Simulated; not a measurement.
# Relaxation around a Na interstitial in SrO

A Na interstitial in SrO, a crystal with space group Fm3̄m: neutral, in a supercell of 55 atoms whose total spin moment was set to 1 μB. The atoms were relaxed with r²SCAN.

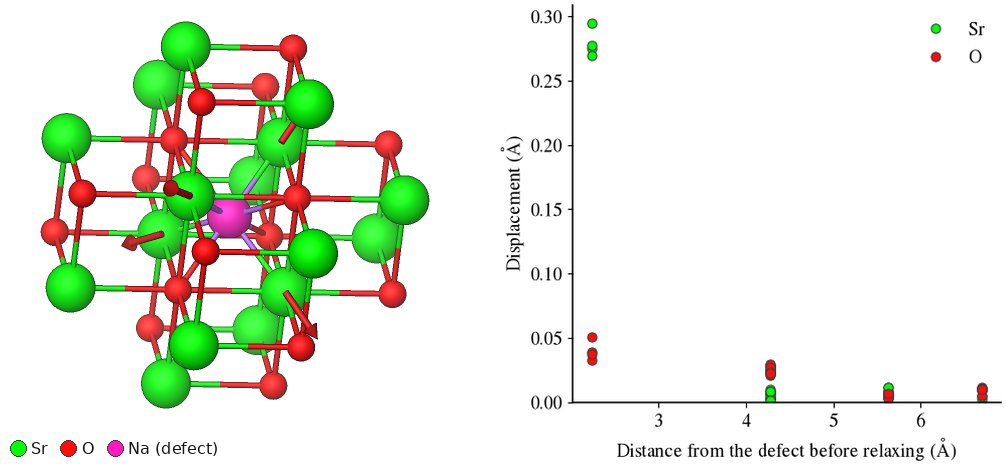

Left: the surroundings of the defect before relaxing, with arrows 5 times as long as the displacements. Right: how far each other atom moves.

The nearest neighbours of the Na atom are four Sr and four O. Some of them move toward it and others away: Sr from 2.23 Å to 2.51 Å; O from 2.23 Å to 2.19–2.20 Å. The largest displacement of another atom is 0.29 Å; beyond 5.5 Å, half the shortest distance between a defect and its periodic image, no atom moves by more than 0.02 Å.

The run (relaxation of atoms, r2SCAN, spin-polarised, NaSr27O27, 55 atoms, k-mesh 1×1×1, cutoff 500 eV) took 5.9 min on 4 threads of Arm Neoverse V2, shared host.
